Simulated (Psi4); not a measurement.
**CO (carbon monoxide): revPBE/aug-cc-pVTZ**

What is the energy change on altering one bond length of CO (carbon monoxide) at revPBE/aug-cc-pVTZ? 

The results are computed with Psi4 1.11.

2 further runs of the same task are left out: 2 set aside as unsound or not needed.

**Measured values to compare with.**

From NIST CCCBDB, for the gas: dipole moment 0.11 D.

The runs below are set against these values where they give the same quantity.

### Step 1. The molecule

CO: 2 atoms, total charge 0, spin state singlet. As SMILES, `[C-]#[O+]`. The shape is that of a PBE0-D4/def2-TZVP optimisation.

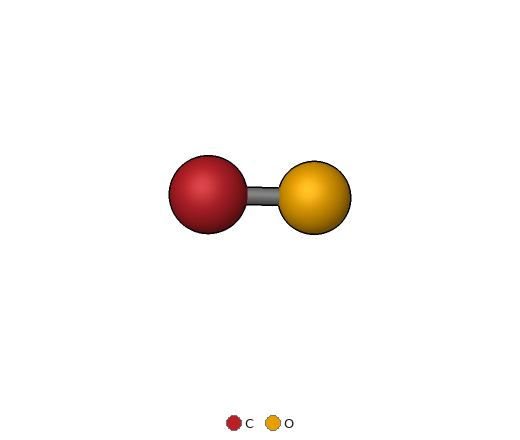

Viewed from a chosen angle; carbon red, oxygen amber.

### Step 2. The energy at revPBE/aug-cc-pVTZ

co.json

```json
{
  "schema_name": "qcschema_input",
  "schema_version": 1,
  "molecule": {
    "schema_name": "qcschema_molecule",
    "schema_version": 2,
    "symbols": ["C", "O"],
    "geometry": [0.90687957, -0.29309652, 0.4671403, -0.90687957, 0.29309652, -0.4671403],
    "molecular_charge": 0,
    "molecular_multiplicity": 1,
    "fix_symmetry": "c1",
    "fix_com": true,
    "fix_orientation": true
  },
  "driver": "energy",
  "model": {
    "method": "revpbe",
    "basis": "aug-cc-pVTZ"
  },
  "keywords": {
    "puream": true,
    "e_convergence": 1e-09,
    "d_convergence": 1e-08,
    "scf_type": "pk",
    "dft_radial_points": 99,
    "dft_spherical_points": 590,
    "scf_properties": ["LOWDIN_CHARGES", "DIPOLE", "WIBERG_LOWDIN_INDICES"]
  }
}
```

Started as:

```sh
$ psi4 --qcschema co.json -n 1 --memory 1600MB
```

stdout:

```text
[...]
  Running in c1 symmetry.
[...]
  Nuclear repulsion =   22.611783245024757
[...]
  Multiplicity = 1
[...]
  Nalpha       = 7
  Nbeta        = 7
[...]
    Number of basis functions: 92
[...]
   @RKS iter   1:  -113.23861452919846   -3.52204e-01   5.40025e-03 ADIIS/DIIS
[...]
   @RKS iter   9:  -113.32609717450669   -4.29168e-12   3.07193e-09 DIIS
[...]
    Orbital Energies [Eh]
    ---------------------
    Doubly Occupied:
       1A    -18.872517     2A    -10.007557     3A     -1.080691
       4A     -0.518284     5A     -0.434600     6A     -0.434600
       7A     -0.330557
[...]
  @RKS Final Energy:  -113.32609717450669
   => Energetics <=
    Nuclear Repulsion Energy =             22.6117832450247569
    One-Electron Energy =                -198.5102190552836419
    Two-Electron Energy =                  76.4331050826611431
    DFT Exchange-Correlation Energy =     -13.8607664469089400
    Empirical Dispersion Energy =           0.0000000000000000
    VV10 Nonlocal Energy =                  0.0000000000000000
    Total Energy =                       -113.3260971745066854
[...]
 Multipole Moments:
 ------------------------------------------------------------------------------------
     Multipole            Electronic (a.u.)      Nuclear  (a.u.)        Total (a.u.)
 ------------------------------------------------------------------------------------
 L = 1.  Multiply by 2.5417464519 to convert [e a0] to [Debye]
 Dipole X            :          1.7327603           -1.8137591           -0.0809988
 Dipole Y            :         -0.5600148            0.5861930            0.0261782
 Dipole Z            :          0.8925575           -0.9342806           -0.0417231
 Magnitude           :                                                    0.0947994
[...]
```

The result, in JSON:

```text
{
 "driver": "energy",
 "model": {
  "method": "revpbe",
  "basis": "aug-cc-pVTZ"
 },
 "success": true,
 "return_result": -113.32609717450669,
 "properties": {
  "calcinfo_nbasis": 92,
  "calcinfo_nmo": 92,
  "calcinfo_nalpha": 7,
  "calcinfo_nbeta": 7,
  "calcinfo_natom": 2,
  "nuclear_repulsion_energy": 22.611783245024757,
  "return_energy": -113.32609717450669,
  "scf_one_electron_energy": -198.51021905528364,
  "scf_two_electron_energy": 76.43310508266114,
  "scf_xc_energy": -13.86076644690894,
  "scf_dipole_moment": [-0.08099881564533806, 0.026178195843242547, -0.04172308241572087],
  "scf_total_energy": -113.32609717450669,
  "scf_iterations": 9
 }
}
```

Wall time 8.4 s (1 thread of Intel Xeon Platinum 8259CL at 2.50GHz (Skylake/Cascade Lake), shared host); peak memory 0.66 GiB.

### Step 3. The distorted shape: energy and forces at revPBE/aug-cc-pVTZ

run_ase.py

```python
import numpy as np
from ase.calculators.psi4 import Psi4
from ase import Atoms

atoms = Atoms(['C', 'O'], positions=[
    [1.247744, -0.403261, 0.642722],
    [-0.479900, 0.155100, -0.247200],
])
calc = Psi4(atoms=atoms, method='revpbe', basis='aug-cc-pVTZ', memory='1600MB', num_threads=1, charge=0, multiplicity=1, label='psi4-calc')
calc.psi4.set_options({'puream': True, 'e_convergence': 1e-09, 'd_convergence': 1e-08, 'scf_type': 'pk', 'dft_radial_points': 99, 'dft_spherical_points': 590})
atoms.calc = calc

forces = atoms.get_forces()
print(f'energy: {atoms.get_potential_energy():.6f} eV')
print('forces / eV A^-1')
print(np.round(forces, 5))
```

Started as:

```sh
$ python run_ase.py
```

psi4-calc.dat:

```text
[...]
  Running in c1 symmetry.
[...]
  Nuclear repulsion =   12.562073412143780
[...]
  Multiplicity = 1
[...]
  Nalpha       = 7
  Nbeta        = 7
[...]
    Number of basis functions: 92
[...]
   @RKS iter   1:  -112.36775023481341   -1.03740e-01   1.20905e-02 ADIIS/DIIS
[...]
   @RKS iter  16:  -113.00665455476373   -4.86011e-12   1.19938e-09 DIIS
[...]
    Orbital Energies [Eh]
    ---------------------
    Doubly Occupied:
       1A    -18.854971     2A    -10.149955     3A     -0.831846
       4A     -0.558035     5A     -0.320353     6A     -0.287284
       7A     -0.287284
[...]
  @RKS Final Energy:  -113.00665455476373
   => Energetics <=
    Nuclear Repulsion Energy =             12.5620734121437803
    One-Electron Energy =                -178.8053542677828318
    Two-Electron Energy =                  66.7052870414251231
    DFT Exchange-Correlation Energy =     -13.4686607405497902
    Empirical Dispersion Energy =           0.0000000000000000
    VV10 Nonlocal Energy =                  0.0000000000000000
    Total Energy =                       -113.0066545547637276
[...]
 Multipole Moments:
 ------------------------------------------------------------------------------------
     Multipole            Electronic (a.u.)      Nuclear  (a.u.)        Total (a.u.)
 ------------------------------------------------------------------------------------
 L = 1.  Multiply by 2.5417464519 to convert [e a0] to [Debye]
 Dipole X            :          0.7644359           -0.0035584            0.7608776
 Dipole Y            :         -0.2470597            0.0011500           -0.2459097
 Dipole Z            :          0.3937665           -0.0018329            0.3919336
 Magnitude           :                                                    0.8905157
[...]
  -Total Gradient:
     Atom            X                  Y                   Z
    ------   -----------------  -----------------  -----------------
       1        0.127429965033    -0.041184365938     0.065640102557
       2       -0.127429127561     0.041184095273    -0.065639671169
[...]
```

The script printed:

```text
energy: -3075.067700 eV
forces / eV A^-1
[[-6.55271  2.11779 -3.37535]
 [ 6.55267 -2.11777  3.37533]]
```

Run time: 19 s. Hardware: 1 thread of Intel Xeon Platinum 8259CL at 2.50GHz (Skylake/Cascade Lake), shared host; peak memory 0.67 GiB.

### Step 4. Outcome

Level: revPBE/aug-cc-pVTZ.

| quantity | value |
| --- | --- |
| first shape: total energy | -113.32610 Eh |
| first shape: dipole moment | 0.24 D |
| first shape: HOMO energy | -8.99 eV |
| first shape: LUMO energy | -1.87 eV |
| first shape: HOMO–LUMO gap | 7.12 eV |
| distorted shape: total energy | -113.00665 Eh |
| distorted shape: dipole moment | 2.26 D |
| distorted shape: HOMO energy | -7.82 eV |
| distorted shape: LUMO energy | -6.18 eV |
| distorted shape: HOMO–LUMO gap | 1.63 eV |
| distorted shape: largest force on an atom | 7.669 eV/Å |
| energy change with the C1–O2 bond stretched from 1.123 to 2.022 Å | 8.692 eV |

**Reading.** With the C1–O2 bond stretched from 1.123 to 2.022 Å the energy rises by 8.69 eV (200 kcal/mol). The first shape isn't relaxed at this level, so the change isn't measured from a minimum. A restricted reference can't describe the breaking bond well at this length. The measured dipole moment is 0.11 D (NIST CCCBDB); the computed value is 0.13 D (119 %) too high.
